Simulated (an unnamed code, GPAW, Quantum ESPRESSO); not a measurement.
# Bands by layer and vacuum level of monolayer GaS, part 8 of 8

Aim: the bands that angle-resolved photoemission would see on monolayer GaS, and the vacuum level.

unnamed code, Quantum ESPRESSO 7.5 and GPAW 26.7.0; DFT, LDA, plane-wave PAW, default files, scalar-relativistic (the session's first sound run).

So far. Step 4 (Bands by layer): The largest force component on a free atom is 0.084 eV/Å. The relaxation held a dispersion term that this run leaves out, so the two needn't agree; the term doesn't enter the levels.

## 10. GPAW with atomic orbitals

This step: DFT, LDA, PAW datasets of GPAW, numerical atomic orbitals (LCAO), scalar-relativistic (GPAW 26.7.0).

An atomic-orbital basis pays off in large cells; this run shows what it costs in accuracy.

Contents of run.py:

```python
import json
import numpy as np
from ase import Atoms
from ase.parallel import paropen
from gpaw import GPAW, PW, FermiDirac, Mixer, MixerDif, setup_paths

atoms = Atoms(['S', 'Ga', 'Ga', 'S'],
              cell=[[3.603649, 0.0, 0.0], [-1.801824, 3.120851, 0.0], [0.0, 0.0, 19.567396]],
              scaled_positions=[[0.333333, 0.666667, 0.613844], [0.666667, 0.333333, 0.560955], [0.666667, 0.333333, 0.439045], [0.0, 0.0, 0.386156]],
              pbc=(True, True, True))
params = dict(mode='lcao',
              xc='LDA',
              kpts={'size': (12, 12, 1), 'gamma': True},
              occupations=FermiDirac(0.02),
              nbands=-8,
              maxiter=200,
              txt='gs.txt',
              basis='dzp',
              h=0.2,
              mixer=Mixer(0.05, 8, 80))
atoms.calc = calc = GPAW(**params)
atoms.get_potential_energy()
ef = calc.get_fermi_level()
nk, ns = len(calc.get_ibz_k_points()), calc.get_number_of_spins()
out = dict(free=atoms.get_potential_energy(force_consistent=True), ef=ef, nel=calc.get_number_of_electrons(), cell=atoms.cell[:], frac=atoms.get_scaled_positions(wrap=False),
           eig=[[calc.get_eigenvalues(k, s) for k in range(nk)] for s in range(ns)], forces=atoms.get_forces(apply_constraint=False))
out['v'] = calc.get_electrostatic_potential().mean(axis=(0, 1))
out['site_potential'] = calc.get_atomic_electrostatic_potentials()
dos = calc.dos(shift_fermi_level=False)
e = ef + np.arange(-30, 12, 0.05)
out['e'], out['dos'] = e - ef, dos.raw_dos(e, width=0.12)
kpts = [[0.333333, 0.333333, 0.0], [0.316667, 0.316667, 0.0], [0.3, 0.3, 0.0], [0.283333, 0.283333, 0.0], ..., [0.35, 0.3, 0.0]]  # list cut here
bands = calc.fixed_density(kpts=kpts, symmetry='off', txt='bands.txt')
out['band_e'] = [[bands.get_eigenvalues(k, s) for k in range(len(kpts))] for s in range(ns)]
bands.write('bands.gpw', mode='all')
with paropen('out.json', 'w') as f:
    json.dump(out, f, default=lambda a: a.tolist())
```

The run is started by

```bash
$ OMP_NUM_THREADS=1 mpirun -n 4 gpaw python run.py > run.log
```

Numbers of over 12 decimals in the logs are rounded to 6 here.

The program printed:

```text
__  _  _
 | _ |_)|_||  |
 |__||  | ||/\| - 26.7.0

units:  Angstrom and eV
cores:  4
OpenMP: True

Versions:

Paths:

Git-hashes:

OMP_NUM_THREADS: 1

Environment variables:
  GPAW_CPUPY:          False
  GPAW_DEBUG:          False
  GPAW_MPI_BACKEND:    cgpaw
  GPAW_MPI_OPTIONS:    None
  GPAW_NO_C_EXTENSION: False
  GPAW_NO_GPU_MPI:     False
  GPAW_TRACE:          False
  GPAW_USE_GPUS:       False

Input parameters:
  mode=LCAO(),
  basis={'default': 'dzp'},
  h=0.2,
  kpts=MonkhorstPack(size=(12, 12, 1), gamma=True),
  maxiter=200,
  mixer=Pulay(name='pulay', nmaxold=8, beta=0.05, weight=80, sigma=0.015, g_ss=None),
  nbands=-8,
  occupations=Occupations(name='fermi-dirac', width=0.02, fixmagmom=False),
  xc=XC(name='LDA')

         S

            Ga

            Ga

       S

Atoms  # Å, Bohr magnetons
|   | symbol |         x |        y |         z |    initial magnetic moments |
|---|--------|-----------|----------|-----------|-----------------------------|
| 0 |      S | -0.000001 | 2.080568 | 12.011329 | ( 0.0000,  0.0000,  0.0000) |
| 1 |     Ga |  1.801826 | 1.040283 | 10.976429 | ( 0.0000,  0.0000,  0.0000) |
| 2 |     Ga |  1.801826 | 1.040283 |  8.590967 | ( 0.0000,  0.0000,  0.0000) |
| 3 |      S |  0.000000 | 0.000000 |  7.556067 | ( 0.0000,  0.0000,  0.0000) |

Unit cell  # Å
| periodic |         x |        y |         z |   lengths |     angles |
|----------|-----------|----------|-----------|-----------|------------|
|      yes |  3.603649 | 0.000000 |  0.000000 |  3.603649 |  90.000000 |
|      yes | -1.801824 | 3.120851 |  0.000000 |  3.603648 |  90.000000 |
|      yes |  0.000000 | 0.000000 | 19.567396 | 19.567396 | 119.999998 |

Number of symmetries: 1
Symmetry operations  # r_c * U_cc + t_c -> r_c
|   | kind |            matrix            |
|---|------|------------------------------|
| 0 |  E   |  1, 0, 0,  0, 1, 0,  0, 0, 1 |

BZ-sampling:
  Number of BZ points: 144
  Number of IBZ points: 74

  Monkhorst-Pack size: [12, 12, 1]
  Monkhorst-Pack shift: [0.041667, 0.041667, 0.0]

K-points  # in reciprocal-cell coordinates
|     |                                coordinates |     weight |
|-----|--------------------------------------------|------------|
|   0 | ( -0.00000000,  -0.00000000,   0.00000000) | 0.00694444 |
|   1 | ( -0.00000000,   0.08333333,   0.00000000) | 0.01388889 |
|   2 | ( -0.00000000,   0.16666667,   0.00000000) | 0.01388889 |
|   3 | ( -0.00000000,   0.25000000,   0.00000000) | 0.01388889 |
|   4 | ( -0.00000000,   0.33333333,   0.00000000) | 0.01388889 |
|   5 | ( -0.00000000,   0.41666667,   0.00000000) | 0.01388889 |
|   6 | ( -0.00000000,   0.50000000,   0.00000000) | 0.00694444 |
|   7 | (  0.08333333,  -0.41666667,   0.00000000) | 0.01388889 |
|   8 | (  0.08333333,  -0.33333333,   0.00000000) | 0.01388889 |
|   9 | (  0.08333333,  -0.25000000,   0.00000000) | 0.01388889 |
| ... |                                            |            |
[...]
basis functions: 52
Spin-components: 1 (collinear spins)
Bands:           17
Projectors:      20
Spin-degeneracy: 2
Datatype:        <class 'complex'>

  Storage: CPU
  Wave functions: 1_046_656 bytes (261_664 per core)

Parallelization:
  kpt:    4
  domain: 1
  band:   1

Density:
  Valence electrons: 18.0
  Components: 1
  Grid points: [16 16 96]
  Charge: 0.0  # |e|

Potential:
  Grid points: [16 16 96]

species:
  S:
    name:    Sulfur
    Z:       16.0
    valence: 6
    core:    10
    charge:  0.0  # [|e|]
    file:    S.LDA.gz
    compensation charges:
      type: gauss
      rc: 0.24  # [Å]
      lmax: 2
    cutoffs:
      filter: 1.77  # [Å]
      core: 1.66  # [Å]
    projectors
    | kind |    occ | energy [eV] | rcut [Å] |
    |------|--------|-------------|----------|
    |   3s |  2.000 |     -17.278 |    0.974 |
    |   3p |  4.000 |      -7.106 |    0.979 |
    |    s |        |       9.933 |    0.974 |
    |    p |        |      20.105 |    0.979 |
    |    d |        |       0.000 |    0.900 |

    LCAO basis set for S:
      Name: dzp
      File: S.dzp.basis.gz
      Number of radial functions: 5
      Number of spherical harmonics: 13
        l=0, rc=5.5156 Bohr: 3s-sz confined orbital
        l=1, rc=6.9375 Bohr: 3p-sz confined orbital
        l=0, rc=3.0469 Bohr: 3s-dz split-valence wave
        l=1, rc=3.9375 Bohr: 3p-dz split-valence wave
        l=2, rc=6.9375 Bohr: d-type Gaussian polarization
      Number of RI-basis functions 0

  Ga:
    name:    Gallium
    Z:       31.0
    valence: 3
    core:    28
    charge:  0.0  # [|e|]
    file:    Ga.LDA.gz
    compensation charges:
      type: gauss
      rc: 0.37  # [Å]
      lmax: 2
    cutoffs:
      filter: 2.06  # [Å]
      core: 4.17  # [Å]
    projectors
    | kind |    occ | energy [eV] | rcut [Å] |
    |------|--------|-------------|----------|
    |   4s |  2.000 |      -9.167 |    1.164 |
    |   4p |  1.000 |      -2.734 |    1.164 |
    |    s |        |      18.045 |    1.164 |
    |    p |        |      24.478 |    1.164 |
    |    d |        |       0.000 |    1.164 |

    LCAO basis set for Ga:
      Name: dzp
      File: Ga.dzp.basis.gz
      Number of radial functions: 5
      Number of spherical harmonics: 13
[...]
|  73 | (  0.50000000,   0.50000000,   0.00000000) | 0.00694444 |

basis functions: 52
Spin-components: 1 (collinear spins)
Bands:           17
Projectors:      20
Spin-degeneracy: 2
Datatype:        <class 'complex'>

  Storage: CPU
  Wave functions: 1_046_656 bytes (261_664 per core)

Parallelization:
  kpt:    4
  domain: 1
  band:   1

Density:
  Valence electrons: 18.0
  Components: 1
  Grid points: [16 16 96]
  Charge: 0.0  # |e|

Potential:
  Grid points: [16 16 96]

species:
  S:
    name:    Sulfur
    Z:       16.0
    valence: 6
    core:    10
    charge:  0.0  # [|e|]
    file:    S.LDA.gz
    compensation charges:
      type: gauss
      rc: 0.24  # [Å]
      lmax: 2
    cutoffs:
      filter: 1.77  # [Å]
      core: 1.66  # [Å]
    projectors
    | kind |    occ | energy [eV] | rcut [Å] |
    |------|--------|-------------|----------|
    |   3s |  2.000 |     -17.278 |    0.974 |
    |   3p |  4.000 |      -7.106 |    0.979 |
    |    s |        |       9.933 |    0.974 |
    |    p |        |      20.105 |    0.979 |
    |    d |        |       0.000 |    0.900 |

    LCAO basis set for S:
      Name: dzp
      File: S.dzp.basis.gz
      Number of radial functions: 5
      Number of spherical harmonics: 13
        l=0, rc=5.5156 Bohr: 3s-sz confined orbital
        l=1, rc=6.9375 Bohr: 3p-sz confined orbital
        l=0, rc=3.0469 Bohr: 3s-dz split-valence wave
        l=1, rc=3.9375 Bohr: 3p-dz split-valence wave
        l=2, rc=6.9375 Bohr: d-type Gaussian polarization
      Number of RI-basis functions 0

  Ga:
    name:    Gallium
    Z:       31.0
    valence: 3
    core:    28
    charge:  0.0  # [|e|]
    file:    Ga.LDA.gz
    compensation charges:
      type: gauss
      rc: 0.37  # [Å]
      lmax: 2
    cutoffs:
      filter: 2.06  # [Å]
      core: 4.17  # [Å]
    projectors
    | kind |    occ | energy [eV] | rcut [Å] |
    |------|--------|-------------|----------|
    |   4s |  2.000 |      -9.167 |    1.164 |
    |   4p |  1.000 |      -2.734 |    1.164 |
    |    s |        |      18.045 |    1.164 |
    |    p |        |      24.478 |    1.164 |
    |    d |        |       0.000 |    1.164 |

    LCAO basis set for Ga:
      Name: dzp
      File: Ga.dzp.basis.gz
      Number of radial functions: 5
      Number of spherical harmonics: 13
        l=0, rc=7.2656 Bohr: 4s-sz confined orbital
        l=1, rc=10.3438 Bohr: 4p-sz confined orbital
        l=0, rc=4.1406 Bohr: 4s-dz split-valence wave
        l=1, rc=6.0938 Bohr: 4p-dz split-valence wave
        l=2, rc=10.3438 Bohr: d-type Gaussian polarization
      Number of RI-basis functions 0

Reference energy: -127265.280093  # eV

eigensolver:
  <gpaw.new.lcao.eigensolver.LCAOEigensolver object at 0x5bcf62d0d880>
density mixing:
  Pulay-Mixer
  Linear mixing parameters: 0.05
  Old densities: 8
  Fourier metric: weight=80, sigma=0.015

occupation numbers:
  Fermi-Dirac:
    width: 0.0200  # eV

FastPoissonSolver using
    Stencil: 8*3+1=25 point O(h^6) finite-difference Laplacian
    FFT axes: [np.int64(0), np.int64(1), np.int64(2)]
    FST axes: []

xc functional:
  name: None
interpolation: tri-quintic # 5. degree polynomial

convergence criteria:
- Maximum [total energy] change in last 3 cyles: 0.0005 eV / valence electron
- Maximum integral of absolute [dens]ity change: 0.0001 electrons / valence electron
- Maximum integral of absolute [eigenst]ate change: 4e-08 eV^2 / valence electron
maximum number of iterations: 200

SCF iterations
|iter     |      energy | eigst |  dens |
|---------|-------------|-------|-------|
|iter:   1|  -18.245350 |      c|       |
|iter:   2|  -18.223427 |      c| -1.06 |
|iter:   3|  -18.092397 |      c| -1.09 |
|iter:   4|  -18.079483 |      c| -1.59 |
|iter:   5|  -18.079091 |      c| -2.02 |
|iter:   6|  -18.077391c|      c| -2.35 |
|iter:   7|  -18.077255c|      c| -2.64 |
|iter:   8|  -18.077251c|      c| -3.32 |
|iter:   9|  -18.077242c|      c| -3.37 |
|iter:  10|  -18.077242c|      c| -4.42c|

Converged in 10 steps
Energy contributions relative to reference atoms: (reference = -127265.280093)

Energy contributions:
  Kinetic:          56.538784
  Coulomb:         -50.388058
  Zero:              0.172275
  External:          0.000000
  Xc:              -24.400242
  Entropy:           0.000000
  Spinorbit:         0.000000
  ----------------------------
  Free energy:     -18.077242
  Extrapolated:    -18.077242

dipole moment: (-3.806086, -11.130281, 0.000034)  # |e|*Ang

Fermi level: -1.055
Eigenvalues  # (at kpt = [-0.000, -0.000, 0.000])
| band index |      eig [eV] | occ [0-2] |
|------------|---------------|-----------|
|          0 |       -16.024 |     2.000 |
|          1 |       -15.792 |     2.000 |
|          2 |        -8.522 |     2.000 |
|          3 |        -5.609 |     2.000 |
|          4 |        -3.497 |     2.000 |
|          5 |        -3.496 |     2.000 |
|          6 |        -3.413 |     2.000 |
|          7 |        -3.412 |     2.000 |
|          8 |        -2.336 |     2.000 |
|          9 |        -0.095 |     0.000 |
|         10 |         1.030 |     0.000 |
|         11 |         2.793 |     0.000 |
|         12 |         2.794 |     0.000 |
|         13 |         4.125 |     0.000 |
|         14 |         4.125 |     0.000 |
|         15 |         5.669 |     0.000 |
|         16 |         6.946 |     0.000 |

Gap: 2.127 eV
Transition (v -> c):
  (s=0, k=10, n=8, [0.08, -0.17, 0.00]) -> (s=0, k=0, n=9, [-0.00, -0.00, 0.00])
Direct/indirect transitions are different
Direct gap: 2.240 eV
Transition at: (s=0, k=0, n=8, [-0.00, -0.00, 0.00])

Forces  # eV/Ang
|        x |        y |        z |
|----------|----------|----------|
|  0.00037 | -0.00022 |  0.53253 |  # S    0
| -0.00049 |  0.00029 | -0.32714 |  # Ga   1
|  0.00046 | -0.00026 |  0.32530 |  # Ga   2
| -0.00032 |  0.00019 | -0.58733 |  # S    3


Max RSS: 252.270  # MiB
```

Numbers from this step:

- free energy: -18.08 eV
- Fermi energy: -1.055 eV
- gap on the k-mesh: 2.127 eV
- ionisation potential, upper face: 6.111 eV
- upper vacuum level less the lowest empty level (Kohn–Sham affinity): 3.984 eV
- ionisation potential, lower face: 6.111 eV

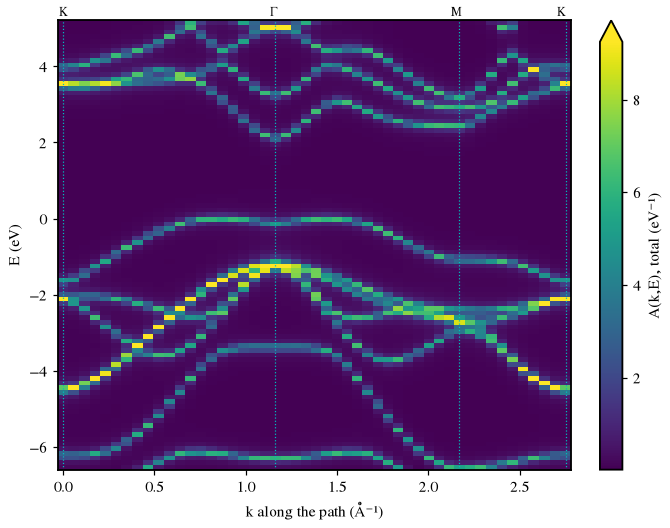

A(k,E), total over k along the path and E. Zero: valence-band maximum.

Peaks of A(k,E) at the labelled points: for each region the eleven nearest the zero at most, each over 6 % of that point's highest, and the highest may be left out; weight and spread sum the levels within three half widths or 0.3 eV, so near peaks share levels. Peaks of the spectral function, the first 40 of 64 rows:

| point | weight on | E (eV) | A (1/eV) | weight near the peak | rms spread of levels (eV) |
| --- | --- | --- | --- | --- | --- |
| K | total | -6.21 | 6.305 | 1 | 0 |
| K | total | -4.49 | 12.68 | 2 | 0 |
| K | total | -2.09 | 12.7 | 2 | 0 |
| K | total | -1.65 | 6.445 | 1 | 0 |
| K | total | 3.53 | 12.35 | 2 | 0 |
| K | total | 3.99 | 6.499 | 1 | 0 |
| K | top | -6.21 | 2.867 | 0.455 | 0 |
| K | top | -4.49 | 5.566 | 0.878 | 0 |
| K | top | -2.09 | 5.298 | 0.837 | 0 |
| K | top | -1.65 | 1.43 | 0.216 | 0 |
| K | top | 3.53 | 2.974 | 0.48 | 0 |
| K | top | 3.99 | 2.277 | 0.353 | 0 |
| K | middle | -6.21 | 0.572 | 0.091 | 0 |
| K | middle | -4.49 | 1.545 | 0.244 | 0 |
| K | middle | -2.09 | 2.104 | 0.326 | 0 |
| K | middle | -1.65 | 3.585 | 0.567 | 0 |
| K | middle | 3.53 | 6.401 | 1.04 | 0 |
| K | middle | 3.99 | 1.944 | 0.294 | 0 |
| Γ | total | -6.29 | 6.272 | 1 | 0 |
| Γ | total | -3.39 | 6.28 | 1 | 0 |
| Γ | total | -1.27 | 16.18 | 4 | 0.042 |
| Γ | total | -1.19 | 16.23 | 4 | 0.042 |
| Γ | total | -0.11 | 6.425 | 1 | 0 |
| Γ | total | 2.13 | 6.394 | 1 | 0 |
| Γ | total | 3.25 | 6.312 | 1 | 0 |
| Γ | total | 5.01 | 12.37 | 2 | 0 |
| Γ | top | -6.29 | 1.297 | 0.207 | 0 |
| Γ | top | -3.39 | 2.498 | 0.398 | 0 |
| Γ | top | -1.27 | 7.614 | 1.892 | 0.042 |
| Γ | top | -1.19 | 7.714 | 1.892 | 0.042 |
| Γ | top | -0.11 | 2.341 | 0.363 | 0 |
| Γ | top | 2.13 | 2.747 | 0.43 | 0 |
| Γ | top | 3.25 | 2.841 | 0.45 | 0 |
| Γ | top | 5.01 | 3.667 | 0.592 | 0 |
| Γ | middle | -6.29 | 3.678 | 0.587 | 0 |
| Γ | middle | -3.39 | 1.284 | 0.205 | 0 |
| Γ | middle | -1.27 | 0.963 | 0.216 | 0.041 |
| Γ | middle | -0.11 | 1.745 | 0.273 | 0 |
| Γ | middle | 2.13 | 0.901 | 0.141 | 0 |
| Γ | middle | 3.25 | 0.629 | 0.099 | 0 |

The planar mean, electrostatic potential oscillates, so the rows of the table below give means over windows of 2 Å about each position, cut where the curve ends. Its maxima inside the range that stand out by 2 % of the span (Å: eV): 8.2: -8.86, 9.8: 2.69, 11.4: -8.86. Its minima: 7.5: -14.8, 8.6: -10.1, 11.0: -10.1, 12.0: -14.8.

From the valence-band maximum. The planar mean, electrostatic potential by z; means over each step:

| z (Å) | planar mean, electrostatic potential (eV) |
| --- | --- |
| 0 | 6.11 |
| 2 | 6.11 |
| 4 | 6.11 |
| 6 | 4.96 |
| 8 | -9.50 |
| 10 | -1.43 |
| 12 | -7.37 |
| 14 | 5.84 |
| 16 | 6.11 |
| 18 | 6.11 |

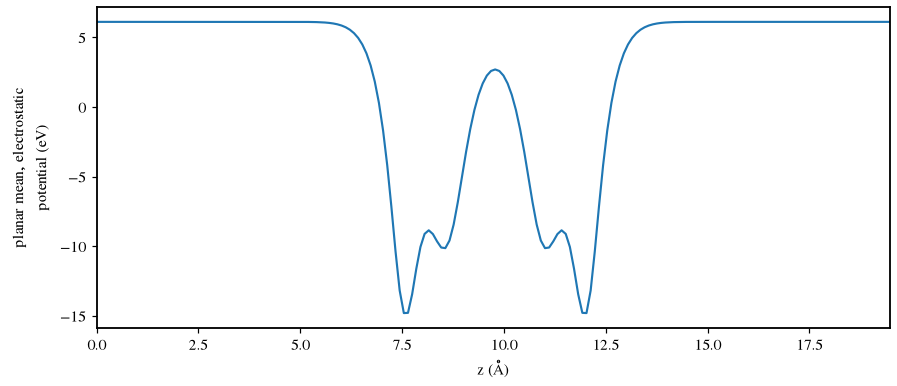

Planar mean, electrostatic potential, plotted against z.

The DOS has structure finer than the step of the table below, so its rows give means over 1 eV, whole bins alone (the curve runs from -15.0 to 7.57 eV). Peaks (eV: height): -12.2: 4.82, -6.2: 4.46, -3.6: 4.71, -2.5: 6.26, 3.7: 4.89, 5.5: 3.71, 7.2: 3.86.

Table of DOS by E, zero at the valence-band maximum; means over each step:

| E (eV) | DOS (states/eV/cell) |
| --- | --- |
| -14 | 0.274 |
| -13 | 1.81 |
| -12 | 1.91 |
| -11 | 0 |
| -10 | 0 |
| -9 | 0 |
| -8 | 0.00294 |
| -7 | 1.29 |
| -6 | 1.88 |
| -5 | 0.387 |
| -4 | 1.85 |
| -3 | 3.10 |
| -2 | 3.25 |
| -1 | 1.39 |
| 0 | 0.850 |
| 1 | 0 |
| 2 | 0.146 |
| 3 | 2.40 |
| 4 | 2.88 |
| 5 | 1.72 |
| 6 | 1.35 |
| 7 | 2.19 |

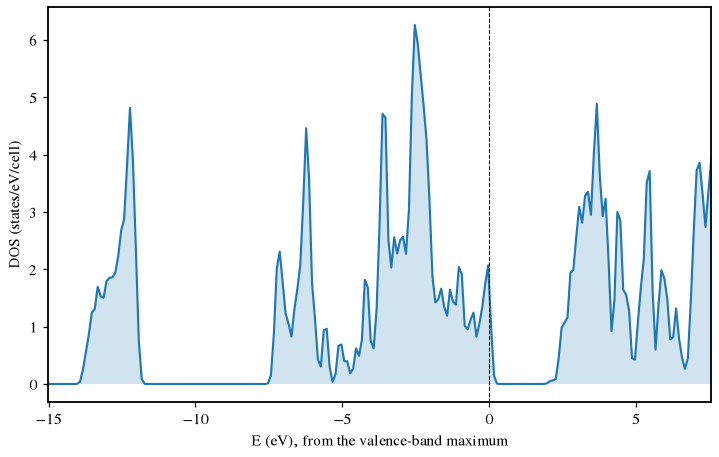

DOS, plotted against E.

Levels are drawn here with a half width of 0.05 eV, so heights of A(k,E) don't compare between steps with other widths.

## 11. One cell, several programs

Each program ran the same cell and functional with its own potentials and basis. Levels are from each run's zero of energy. The LCAO run uses a double-zeta polarised basis, which isn't converged: its levels can miss those of plane waves by tenths of an eV or more, filled ones included.

| quantity | unnamed code | QE | GPAW | GPAW LCAO |
| --- | --- | --- | --- | --- |
| ionisation potential, upper face (eV) | 6.26 | 6.26 | 6.26 | 6.11 |
| level at K (eV) | -2.04 | -2.04 | -2.05 | -2.09 |
| level at K (eV) | -1.57 | -1.56 | -1.55 | -1.65 |
| level at K (eV) | 3.42 | 3.42 | 3.43 | 3.52 |
| level at K (eV) | 3.92 | 3.92 | 3.97 | 3.98 |
| level at Γ (eV) | -1.15 | -1.15 | -1.18 | -1.19 |
| level at Γ (eV) | -1.06 | -1.06 | -1.10 | -1.19 |
| level at Γ (eV) | -0.12 | -0.12 | -0.13 | -0.11 |
| level at Γ (eV) | 2.11 | 2.10 | 2.14 | 2.13 |
| level at M (eV) | -2.50 | -2.50 | -2.53 | -2.39 |
| level at M (eV) | -2.24 | -2.24 | -2.28 | -2.39 |
| level at M (eV) | -1.03 | -1.03 | -1.03 | -1.07 |
| level at M (eV) | 2.40 | 2.40 | 2.41 | 2.43 |

## 12. Results

```yaml
ionisation_potential: 6.26 eV
electron_affinity_kohn_sham: 4.15 eV
```

**Reading.** The valence top of monolayer GaS lies 6.26 eV below the vacuum and the lowest empty level 4.15 eV. The gap on the path is indirect, from a point between K and Γ to Γ. The scalar-relativistic gap is 0.67 eV wider than in the crystal as given, the usual direction, since the bands that disperse along the stacking narrow in few sheets; relaxation of the sheet may add to it. At 21.2 eV the valence spectrum has its highest listed peaks within 10.4 eV at 0.1 eV (S 3p), 2.3 eV (S 3p) and 3.4 eV (S 3p). At 1486.7 eV the valence spectrum has its highest listed peaks within 13 eV at 2.3 eV (S 3p), 3.4 eV (S 3p), 6.1 eV (mixed, Ga 4s leading), 6.9 eV (Ga 4s) and 11.9 eV (S 3s), and the deeper Ga 3d line at 14.4 eV is higher still (without the spin–orbit splitting that a measurement shows). The shell named is the one with most of the intensity, cross sections included, not always the one with most states there. In the main run, from 1486.7 eV towards hard X-rays the S 3s share grows by 23 points, as its cross section falls more slowly with photon energy than those of the shells it gains on. The plane-wave programs agree on the ionisation potential, upper face to 0.01 eV. Over the 12 levels in this table, those of QE differ from the unnamed code's by 0.003 eV on average and 0.007 eV at most, matching each to the nearest level within 0.3 eV. Over the 12 levels in this table, those of GPAW differ from the unnamed code's by 0.022 eV on average and 0.041 eV at most, matching each to the nearest level within 0.3 eV. Over the 12 levels in this table, those of GPAW LCAO differ from the unnamed code's by 0.068 eV on average and 0.156 eV at most, matching each to the nearest level within 0.3 eV. The structure comes from a computed Materials Project entry, not from a measurement. The in-plane lattice is the parent's, not this functional's own, and band edges are sensitive to such strain. Semilocal functionals put filled localised shells such as Ga 3d too near the top of the filled states. The affinity uses the Kohn–Sham gap, which is too small, so the true affinity is lower and the true ionisation potential usually higher.

[Logs are printed without paths, hosts, clocks, repeated set-up lines and the standing remarks that a program may print on its own settings, such as how far it seeks lower states.]

[Hosts, paths, dates, database ids (printed as entryN), source tags and the programs' standing remarks are cut or masked in the printed files.]

[Maps of the electrostatic potential energy from the unnamed code leave out the sawtooth potential of an applied field or a dipole correction, so their vacuum need not be flat; work functions include it.]
